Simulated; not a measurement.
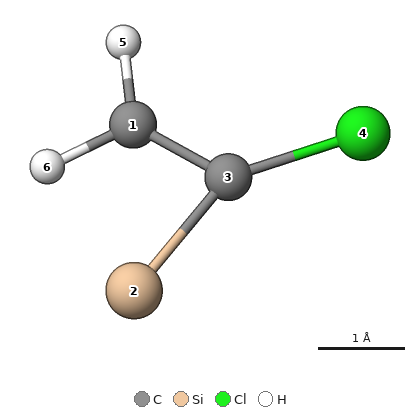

**Figure 1.** The structure as given in the input (ball-and-stick view, seen at a tilt; atoms are numbered from 1 in the order of the input).

Single-point calculation, with input and output: C2H2ClSi (charge +1)

C2H2ClSi, charge +1, computed with RKS PBE-D4/def2-TZVPP.

The geometry comes from this level: PBE0-D4/def2-TZVP.

Input file
```yaml
crystal:
  periodic: [false, false, false]
  atoms:
    - {symbol: C, position_ang: [0.083081, 0.616419, 0.063040]}
    - {symbol: Si, position_ang: [-1.639901, -0.633496, -0.371160]}
    - {symbol: C, position_ang: [0.133293, -0.726188, -0.028703]}
    - {symbol: Cl, position_ang: [1.433378, -1.743349, 0.150494]}
    - {symbol: H, position_ang: [0.881290, 1.327650, 0.274177]}
    - {symbol: H, position_ang: [-0.891140, 1.158964, -0.087849]}
basis:
  gaussian: {orbitals: def2-TZVPP}
total_charge: 1
hamiltonian: {xc: pbe, dispersion: d4}
```

Launched with:
```bash
dft run in.yaml --threads 2 --pin off --events-out ev --progress --plain --max-ram 4352MiB
```

Log
```
Functional definition: PBE
  name "PBE"
  cite "Perdew, Burke & Ernzerhof, Phys. Rev. Lett. 77, 3865 (1996) doi:10.1103/PhysRevLett.77.3865"
  parent pbe
  parameter kappa = 0.804
  parameter beta = 0.06672455060314922
  exchange = pbe_x(kappa = kappa, mu = beta*pi^2/3)
  correlation = pbe_c(beta = beta)
1060 factors; their error is unknown
mean field evaluation 1: about -22460.8405 eV, gradient 1.0e2 eV
mean field evaluation 2: about -22299.0307 eV, gradient 2.2e2 eV
mean field evaluation 4: about -22482.5792 eV, gradient 3.5e1 eV
mean field evaluation 8: about -22486.2573 eV, gradient 2.8e-1 eV
mean field evaluation 16: about -22486.2275 eV, gradient 2.5e-4 eV
mean field -22486.22750608 eV, -826.3536191362 hartree, gradient 6.6e-5 eV, S^2 0.000000; 0 other end points of the search recorded, 0 dependent functions left out
reference -22486.22754135 eV, -826.3536204320 hartree; 22, 22 occupied and 152, 152 virtual orbitals, 1060 factors
Total energy: -22486.36720534 eV, -826.3587529892 hartree
```

Key numbers

```tsv
quantity	value
outcome	converged
total energy	−22486.3672 eV
mean-field energy	−22486.2275 eV
dispersion energy	−0.1397 eV
SCF solution under orbital rotations	stable
hardware	2 threads of Arm Neoverse V2, 95 GiB of memory available, shared host
wall time	1.9 s (CPU time 3.5 s)
peak memory	0.19 GiB
```
